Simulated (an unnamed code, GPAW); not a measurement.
## TiSe2 sheet: optical absorption

A sheet has no bulk dielectric constant, so the results for TiSe2 are given per area. The cell is first relaxed with the unnamed code.

Program: GPAW 26.7.0. Level of theory: DFT, LDA, plane-wave PAW (GPAW data sets), scalar-relativistic, RPA, optical limit. Results are calculated unless marked as measured.

### Step 1. The structure

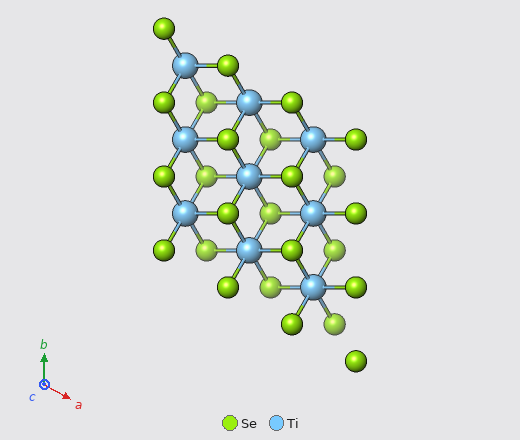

Start, viewed from above; selenium green, titanium blue. 3×3×1 cells are drawn. Bonds to atoms that aren't drawn are left out. Some periodic images of atoms are drawn too.

The cell holds 3 atoms: 2 Se and 1 Ti. Its edges and angles: a = 3.536 Å, b = 3.536 Å, c = 29.929 Å, α = 90.0°, β = 90.0°, γ = 120.0°. It derives from TiSe2. One layer cut from layered TiSe2. Vacuum lies along c. The height across the vacuum is the one that the program set for its solve, not the one typed.

Structure file:

```cif
data_structure
_symmetry_space_group_name_H-M 'P 1'
_symmetry_Int_Tables_number 1
_cell_length_a 3.5360
_cell_length_b 3.5360
_cell_length_c 29.9289
_cell_angle_alpha 90.000
_cell_angle_beta 90.000
_cell_angle_gamma 120.000
_cell_volume 324.08
loop_
_atom_site_label
_atom_site_type_symbol
_atom_site_fract_x
_atom_site_fract_y
_atom_site_fract_z
_atom_site_occupancy
Se1 Se 0.00000 0.00000 0.36969 1
Se2 Se 0.66667 0.33333 0.26730 1
Ti3 Ti 0.33333 0.66667 0.31850 1
```

### Step 2. Relaxation

The structure was built or cut out here, so it is relaxed before any spectrum is computed.

This step: DFT, LDA, plane-wave PAW, default files, scalar-relativistic, relaxation (unnamed code).

File input.yaml:

```yaml
crystal:
  lattice:
    - [3.536, 0.0, 0.0]
    - [-1.768, 3.06226583, 0.0]
    - [0.0, 0.0, 19.0644416]
  atoms:
    - { symbol: Se, position: [0.0, 0.0, 0.58037061] }
    - { symbol: Se, position: [0.66666667, 0.33333333, 0.41962939] }
    - { symbol: Ti, position: [0.33333333, 0.66666667, 0.5] }
  periodic: [true, true, false]
kpoints:
  mp_grid: { grid: [7, 7, 1] }
scf:
  occupations: { method: fermi_dirac, width: 0.05 }
hamiltonian:
  xc: lda
output:
  forces: true
  stress: true
relax:
  f_tol: 0.02
  max_steps: 50
  cell: {}
```

The run is started by

```console
> dft run input.yaml --threads 1 --pin off --max-ram 4096MiB --backend cpu --events-out ev --progress --plain --runs-dir out
```

Numbers of over 12 decimals in the logs are rounded to 6 here.

The program printed:

```text
Warning: crystal.periodic: the lattice vector that does not repeat stood 0.000° off the slab's normal, 19.064 Å along it as the deck builds it. The run solves the slab on a vector along the normal, 29.929 Å long, with every atom where it was (on the deck's vector they left 16.00 Å outside them, and the widest stretch free of ions among them is 1.53 Å). A fractional position that the run reports is one of the run's ce [...]
crystal.periodic: the lattice vector that does not repeat stood 0.000° off the slab's normal, 19.064 Å along it as the deck builds it. The run solves the slab on a vector along the normal, 29.929 Å long, with every atom where it was (on the deck's vector they left 16.00 Å outside them, and the widest stretch free of ions among them is 1.53 Å). A fractional position that the run reports is one of the run's cell, which [...]
Engine: dft, aarch64-unknown-linux-gnu
Pseudopotentials: kind: paw
Pseudopotential: Se, paw, valence charge 16, recommended cutoff 420 eV (normal), Se.paw
Pseudopotential: Ti, paw, valence charge 12, recommended cutoff 420 eV (normal), Ti.paw
Functional definition: SPW92
  exchange = slater_x
  correlation = pw_c
Crystal: 3 atoms, lattice volume = 324.075 Å³
Basis set: ecut = 420 eV, 6299 PW (Γ)
Bands: 27, of which v1, the nominal top of the filled ones, is band 22 counted from 1 (21 counted from 0)
Symmetry: 12 space group operations
Space group: P-3m1 (ITA 164), of the structure as read, at distance tolerance 6.9e-5 Å
k-points: 8 of 49
Non-local potential: Se, projectors of the file, l = 0: 2, l = 1: 2, l = 2: 3, l = 3: 1
Non-local potential: Ti, projectors of the file, l = 0: 3, l = 1: 2, l = 2: 3, l = 3: 1
PAW form: soft (Blöchl's): semilocal exchange-correlation on the pseudo side does not see the compensation charge
PAW frozen core: Se, regenerated for the run's functional, and the local potential with it (the file was generated under x = pbe(κ = 0.804, μ = 0.219515), c = pbe(β = 0.066725))
PAW frozen core: Ti, regenerated for the run's functional, and the local potential with it (the file was generated under x = pbe(κ = 0.804, μ = 0.219515), c = pbe(β = 0.066725))
PAW one-centre angular grid: Se, 590 points (default); XC on 64 Gauss nodes
PAW one-centre angular grid: Ti, 590 points (default); XC on 64 Gauss nodes
Initial density: superposition of atomic densities (neutral atoms: chi_scale 0, normalization atom), corrected by the library's trained network
Initial wavefunctions: pseudopotential atomic-orbital guess
Functional: x = slater, c = lda
SCF iter   1: F=—  HF=-13220.040142 eV  |F-HF|=—  |Δ(HF+E_count)|=         —  Δρ=2.12e-3  dr2=7.53e-3  ethr=1.77e-3  ⟨swp⟩=12.1  Hψ=1259  notcnv=0
preconditioner: auto → LDOS  [insulator: Δε(μ)=0.421 eV  Ē_g=7.034 eV  σ=0.050 eV  W_gap=0.68  n_scr=18 (ndim 8)  ℏωp=8.3 eV  f_vac=0.773  D(μ)=1.12/eV (n_scr^D=6)  ε∞_Penn≈2.4  β→1.0]
SCF iter   2: F=—  HF=-13220.038961 eV  |F-HF|=—  |Δ(HF+E_count)|=   1.18e-3  Δρ=7.66e-4  dr2=3.18e-3  ethr=1.71e-5  ⟨swp⟩=3.5  Hψ=603  notcnv=0
SCF iter   3: F=—  HF=-13220.038082 eV  |F-HF|=—  |Δ(HF+E_count)|=   8.78e-4  Δρ=4.05e-4  dr2=7.26e-4  ethr=7.22e-6  ⟨swp⟩=3.0  Hψ=476  notcnv=0
SCF iter   4: F=—  HF=-13220.037882 eV  |F-HF|=—  |Δ(HF+E_count)|=   2.01e-4  Δρ=5.94e-5  dr2=3.75e-5  ethr=1.65e-6  ⟨swp⟩=3.0  Hψ=360  notcnv=0
SCF iter   5: F=—  HF=-13220.037919 eV  |F-HF|=—  |Δ(HF+E_count)|=   3.75e-5  Δρ=2.25e-5  dr2=1.75e-6  ethr=8.52e-8  ⟨swp⟩=4.0  Hψ=525  notcnv=0
SCF iter   6: F=-13220.037920 eV  HF=-13220.037920 eV  |F-HF|=1.83e-7  |Δ(HF+E_count)|=   3.26e-7  Δρ=4.97e-6  dr2=8.93e-8  ethr=2.27e-10  ⟨swp⟩=5.2  Hψ=1136  notcnv=0
SCF 1 converged in 6 iterations: F = -13220.037920 eV  dr2 = 8.93e-8
  greatest PAW one-centre occupation: 1.000 electrons in one spin orbital (limit 2), on the Se atom at site 1 (counted from 0), in its partial waves of l = 2
relax step   1: F+E_penalty+E_count = -13220.03791978 eV  Δ(F+E_penalty+E_count) = +0.000e0 eV  max|allowed force component| = 3.890e-1 eV/Å  Δτ_max = 0.0000 Å  P = -3.212 N/m  Ω = 324.075 Å³  fix = [c, alpha, beta]  reactions: c +0.000 N/m  (6 SCF iters, dr2 threshold 1.00e-7 eV, accepted)
Crystal: 3 atoms, lattice volume = 309.655 Å³
Basis set: ecut = 420 eV, 6035 PW (Γ)
Initial density: handed on by an earlier stage of this run
Initial wavefunctions: those handed on with the density
iter 1 solved again at ethr=2.32e-4 eV; its pass at ethr=3.10e-3 eV (dr2=1.02e-1 eV) is discarded
SCF iter   1: F=—  HF=-13220.108252 eV  |F-HF|=—  |Δ(HF+E_count)|=         —  Δρ=3.03e-3  dr2=1.03e-1  ethr=2.32e-4  ⟨swp⟩=2.0  Hψ=1540  notcnv=0
preconditioner: auto → LDOS  [insulator: Δε(μ)=0.328 eV  Ē_g=7.258 eV  σ=0.050 eV  W_gap=0.67  n_scr=18 (ndim 8)  ℏωp=8.4 eV  f_vac=0.773  D(μ)=1.13/eV (n_scr^D=6)  ε∞_Penn≈2.4  β→1.0]
SCF iter   2: F=—  HF=-13220.112578 eV  |F-HF|=—  |Δ(HF+E_count)|=   4.33e-3  Δρ=3.78e-3  dr2=1.39e-1  ethr=2.32e-4  ⟨swp⟩=3.2  Hψ=396  notcnv=0
SCF iter   3: F=—  HF=-13220.095545 eV  |F-HF|=—  |Δ(HF+E_count)|=   1.70e-2  Δρ=6.27e-4  dr2=2.85e-3  ethr=2.32e-4  ⟨swp⟩=2.5  Hψ=335  notcnv=0
SCF iter   4: F=—  HF=-13220.094703 eV  |F-HF|=—  |Δ(HF+E_count)|=   8.42e-4  Δρ=1.69e-4  dr2=3.64e-4  ethr=6.48e-6  ⟨swp⟩=2.9  Hψ=341  notcnv=0
SCF iter   5: F=—  HF=-13220.094600 eV  |F-HF|=—  |Δ(HF+E_count)|=   1.03e-4  Δρ=6.82e-5  dr2=6.31e-5  ethr=8.28e-7  ⟨swp⟩=2.9  Hψ=329  notcnv=0
SCF iter   6: F=—  HF=-13220.094646 eV  |F-HF|=—  |Δ(HF+E_count)|=   4.50e-5  Δρ=1.71e-5  dr2=3.24e-6  ethr=1.43e-7  ⟨swp⟩=3.4  Hψ=375  notcnv=0
SCF iter   7: F=—  HF=-13220.094646 eV  |F-HF|=—  |Δ(HF+E_count)|=   2.18e-7  Δρ=5.39e-6  dr2=4.77e-7  ethr=7.36e-9  ⟨swp⟩=2.6  Hψ=316  notcnv=0
SCF iter   8: F=-13220.094646 eV  HF=-13220.094646 eV  |F-HF|=9.81e-9  |Δ(HF+E_count)|=   9.95e-8  Δρ=1.03e-6  dr2=1.42e-8  ethr=6.82e-10  ⟨swp⟩=7.0  Hψ=943  notcnv=0
SCF 2 converged in 8 iterations: F = -13220.094646 eV  dr2 = 1.42e-8
relax step   2: F+E_penalty+E_count = -13220.09464566 eV  Δ(F+E_penalty+E_count) = -5.673e-2 eV  max|allowed force component| = 1.757e-1 eV/Å  Δτ_max = 0.0191 Å  P = -0.088 N/m  Ω = 309.655 Å³  energy of the carried Pulay correction = +6.319e-4 eV  fix = [c, alpha, beta]  reactions: c -0.000 N/m  (8 SCF iters, dr2 threshold 3.00e-7 eV, accepted)
Crystal: 3 atoms, lattice volume = 303.737 Å³
Basis set: ecut = 420 eV, 5897 PW (Γ)
iter 1 solved again at ethr=4.50e-6 eV; its pass at ethr=3.10e-3 eV (dr2=1.98e-3 eV) is discarded
SCF iter   1: F=—  HF=-13220.096976 eV  |F-HF|=—  |Δ(HF+E_count)|=         —  Δρ=8.53e-4  dr2=1.72e-3  ethr=4.50e-6  ⟨swp⟩=4.0  Hψ=1480  notcnv=0
preconditioner: auto → LDOS  [insulator: Δε(μ)=0.191 eV  Ē_g=7.337 eV  σ=0.050 eV  W_gap=0.60  n_scr=18 (ndim 8)  ℏωp=8.5 eV  f_vac=0.771  D(μ)=1.33/eV (n_scr^D=8)  ε∞_Penn≈2.3  β→1.0]
SCF iter   2: F=—  HF=-13220.096617 eV  |F-HF|=—  |Δ(HF+E_count)|=   3.59e-4  Δρ=4.62e-4  dr2=7.33e-4  ethr=3.90e-6  ⟨swp⟩=3.5  Hψ=482  notcnv=0
SCF iter   3: F=—  HF=-13220.096496 eV  |F-HF|=—  |Δ(HF+E_count)|=   1.21e-4  Δρ=1.85e-4  dr2=1.29e-4  ethr=1.67e-6  ⟨swp⟩=3.5  Hψ=475  notcnv=0
SCF iter   4: F=—  HF=-13220.096525 eV  |F-HF|=—  |Δ(HF+E_count)|=   2.88e-5  Δρ=3.19e-5  dr2=3.71e-6  ethr=2.94e-7  ⟨swp⟩=3.0  Hψ=356  notcnv=0
SCF iter   5: F=—  HF=-13220.096524 eV  |F-HF|=—  |Δ(HF+E_count)|=   9.39e-7  Δρ=8.66e-6  dr2=3.21e-7  ethr=8.44e-9  ⟨swp⟩=3.8  Hψ=472  notcnv=0
SCF iter   6: F=-13220.096524 eV  HF=-13220.096524 eV  |F-HF|=5.62e-8  |Δ(HF+E_count)|=   1.66e-7  Δρ=2.12e-6  dr2=1.27e-8  ethr=6.82e-10  ⟨swp⟩=6.0  Hψ=858  notcnv=0
SCF 3 converged in 6 iterations: F = -13220.096524 eV  dr2 = 1.27e-8
relax step   3: F+E_penalty+E_count = -13220.09652408 eV  Δ(F+E_penalty+E_count) = -1.878e-3 eV  max|allowed force component| = 1.161e-1 eV/Å  Δτ_max = 0.0387 Å  P = +0.173 N/m  Ω = 303.737 Å³  energy of the carried Pulay correction = +8.997e-4 eV  fix = [c, alpha, beta]  reactions: c +0.000 N/m  (6 SCF iters, dr2 threshold 3.00e-7 eV, accepted)
[...]
relax step   4: F+E_penalty+E_count = -13220.09890297 eV  Δ(F+E_penalty+E_count) = -2.379e-3 eV  max|allowed force component| = 4.445e-3 eV/Å  Δτ_max = 0.0164 Å  P = -0.005 N/m  Ω = 306.554 Å³  energy of the carried Pulay correction = +7.716e-4 eV  fix = [c, alpha, beta]  reactions: c -0.000 N/m  (5 SCF iters, dr2 threshold 3.00e-7 eV, accepted)
Initial wavefunctions: pseudopotential atomic-orbital guess (no wavefunctions were taken with the density)
iter 1 solved again at ethr=1.95e-6 eV; its pass at ethr=3.10e-3 eV (dr2=8.56e-4 eV) is discarded
SCF iter   1: F=—  HF=-13220.098230 eV  |F-HF|=—  |Δ(HF+E_count)|=         —  Δρ=2.57e-5  dr2=4.38e-7  ethr=1.95e-6  ⟨swp⟩=5.0  Hψ=1931  notcnv=0
eigensolver tolerance schedule: the retry pair's looser diagonalisation over-reported the residual by 1955.55 of it (diagonalisation noise at an unbounded share of the residual, at the tolerance the schedule requests for it); recorded, not acted on — ethr = c·dr2/N_el stays at c = 1.0e-1
preconditioner: auto → LDOS  [insulator: Δε(μ)=0.257 eV  Ē_g=7.321 eV  σ=0.050 eV  W_gap=0.65  n_scr=18 (ndim 8)  ℏωp=8.5 eV  f_vac=0.772  D(μ)=1.17/eV (n_scr^D=6)  ε∞_Penn≈2.3  β→1.0]
SCF iter   2: F=—  HF=-13220.098223 eV  |F-HF|=—  |Δ(HF+E_count)|=   6.18e-6  Δρ=8.77e-6  dr2=8.31e-7  ethr=9.95e-10  ⟨swp⟩=4.5  Hψ=569  notcnv=0
SCF iter   3: F=—  HF=-13220.098223 eV  |F-HF|=—  |Δ(HF+E_count)|=   3.65e-7  Δρ=4.63e-6  dr2=1.23e-7  ethr=9.95e-10  ⟨swp⟩=2.9  Hψ=423  notcnv=0
SCF iter   4: F=—  HF=-13220.098223 eV  |F-HF|=—  |Δ(HF+E_count)|=   6.88e-9  Δρ=1.89e-6  dr2=1.83e-8  ethr=2.79e-10  ⟨swp⟩=3.6  Hψ=414  notcnv=0
SCF iter   5: F=—  HF=-13220.098223 eV  |F-HF|=—  |Δ(HF+E_count)|=   1.08e-9  Δρ=3.65e-7  dr2=7.89e-10  ethr=4.17e-11  ⟨swp⟩=2.1  Hψ=310  notcnv=0
SCF iter   6: F=—  HF=-13220.098223 eV  |F-HF|=—  |Δ(HF+E_count)|=   1.07e-9  Δρ=1.67e-7  dr2=1.10e-10  ethr=1.79e-12  ⟨swp⟩=3.0  Hψ=347  notcnv=0
SCF iter   7: F=-13220.098223 eV  HF=-13220.098223 eV  |F-HF|=1.06e-10  |Δ(HF+E_count)|=  1.73e-10  Δρ=4.12e-8  dr2=7.17e-12  ethr=1.00e-12  ⟨swp⟩=7.9  Hψ=1360  notcnv=0
SCF 5 converged in 7 iterations: F = -13220.098223 eV  dr2 = 7.17e-12
relax step   5: F+E_penalty+E_count = -13220.09822307 eV  Δ(F+E_penalty+E_count) = +6.799e-4 eV  max|allowed force component| = 4.305e-3 eV/Å  Δτ_max = 0.0000 Å  P = -0.009 N/m  Ω = 306.554 Å³  fix = [c, alpha, beta]  reactions: c -0.000 N/m  stress off target by 8.60e-3 N/m on what of the cell is left free  SCF on the basis re-selected at this cell (its energy is not comparable with the rows above)  (7 SCF iters)
basis re-selected at this cell: Δ(F+E_penalty+E_count) = +6.799e-4 eV, ΔP = -0.004 N/m vs the last step (what re-selecting the basis moved, of the pressure what is left beyond the Pulay correction that the steps carried, after the strain that the cell walked since its last selection, with what the two solves' SCF thresholds leave and, on support functions, any second-order correction that the steps lacked; it is no m [...]
SCF converged after 7 iterations
Free energy (F): -13220.098223 eV
Harris-Foulkes:  -13220.098223 eV  (|F-HF|=1.06e-10)
Internal energy: -13220.089273 eV  (E = F + TS)
E sigma→0 (E₀):  -13220.093748 eV
Entropy (-TS):   -0.008950 eV (-2.983 meV/atom)
Fermi energy:    -5.607665 eV
--- Per-component energies (eV) ---
  E_band       = -1587.111751
  E_kinetic    = 512.958922
  E_local      = -106076.364284  (includes V_loc(G=0)·N_el)
  E_nonlocal   = -1168.185962
  E_hartree    = 52603.857099
  E_xc         = -305.567769
  E_vxc        = -320.824211  (∫ρ·V_xc dr)
  E_paw        = -4651.619097  (= ΣΔE_a)
  E_vpaw       = 257.591017  (= ΣTr[D̂ρ^β])
  E_aug_tail   = -0.001080  (compensation charges beyond the density's cutoff)
  E_ewald      = 45860.072224
  E_core_change = 4.760675  (= ΣΔE_core)
  E_smearing   = -0.008950  (= −TS)
  E_closure    = 0.000000  (closes the sum)
  Σ components = -13220.098223   (vs F -13220.098223, Δ=0.00e0)
--- Forces (eV/Å), atoms counted from 1 ---
  atom   1  Se    -0.00000000     0.00000000    -0.00430455
  atom   2  Se     0.00000000    -0.00000000     0.00430455
  atom   3  Ti     0.00000000    -0.00000000     0.00000000
  max |Σ_I F_I| component: 4.63e-18 eV/Å
--- 2D stress c σ (N/m, compression-positive) ---
       -0.008595      -0.000000      -0.000000
       -0.000000      -0.008595      -0.000000
       -0.000000      -0.000000      -0.000000
  P = ½ c Tr σ = -0.0086 N/m
--- Relaxed structure (4 steps of the walk, 4 accepted, 1 SCFs on fresh bases) ---
  F+E_penalty+E_count = -13220.09822307 eV   max|allowed force component| = 4.305e-3 eV/Å   (the final SCF, on the basis selected at the relaxed cell)
  cell:  # Å, volume = 306.5541 Å³
    - [3.439086, 0.0, 0]
    - [-1.719543, 2.978336, 0]
    - [0, 0, 29.928883]
  atoms:
    - { symbol: Se, position: [0, 0, 0.369799] }
    - { symbol: Se, position: [0.666667, 0.333333, 0.267193] }
    - { symbol: Ti, position: [0.333333, 0.666667, 0.318496] }
```

It took 15 s on 1 thread of Arm Neoverse V2, shared host; peak memory 0.46 GiB.

With the open boundary the program solves in a cell lengthened to 29.9 Å along the normal; volumes below are of that cell.

Step by step:

```
step  energy less that of the first step (eV)  largest force component (eV/Å)  volume (Å³)
   1                                   0.0000                          0.3890       324.08
   2                                  -0.0567                          0.1757       309.66
   3                                  -0.0586                          0.1161       303.74
   4                                  -0.0610                          0.0044       306.55
  5*                                  -0.0603                          0.0043       306.55
```

Relaxation steps marked * repeat the geometry before them on a plane-wave basis chosen anew for their cell, so energy and pressure can jump there.

The run keeps the 12 symmetry operations that it works with, so distortions that break them were not tested.

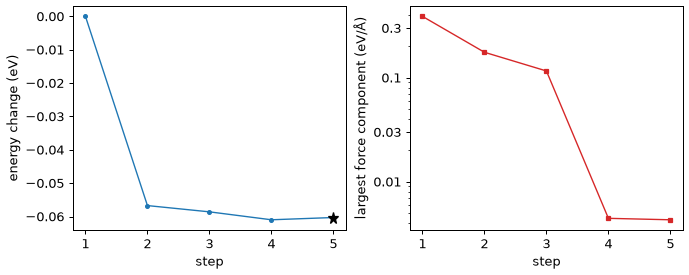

Energy and largest force along the relaxation. Stars mark steps on a basis chosen anew.

```
cell as run  before  after  change
      a (Å)   3.536  3.439  -2.7 %
      b (Å)   3.536  3.439  -2.7 %
```

Final coordinates:

```xyz
3
Lattice="3.4391 0.0000 0.0000 -1.7195 2.9783 0.0000 0.0000 0.0000 29.9289" Properties=species:S:1:pos:R:3
Se    0.0000    0.0000   11.0677
Se    1.7195    0.9928    7.9968
Ti    0.0000    1.9856    9.5322
```

The relaxation ends with a largest force component of 0.0043 eV/Å.

(Part 1 of 2 ends here.)

[Machine, clock and banner lines and Python warnings are left out of the logs.]

[Logs are printed without paths, hosts, clocks, repeated set-up lines and the standing remarks that a program may print on its own settings, such as how far it seeks lower states.]

[Hosts, paths, dates, database ids (printed as entryN), source tags and the programs' standing remarks are cut or masked in the printed files.]
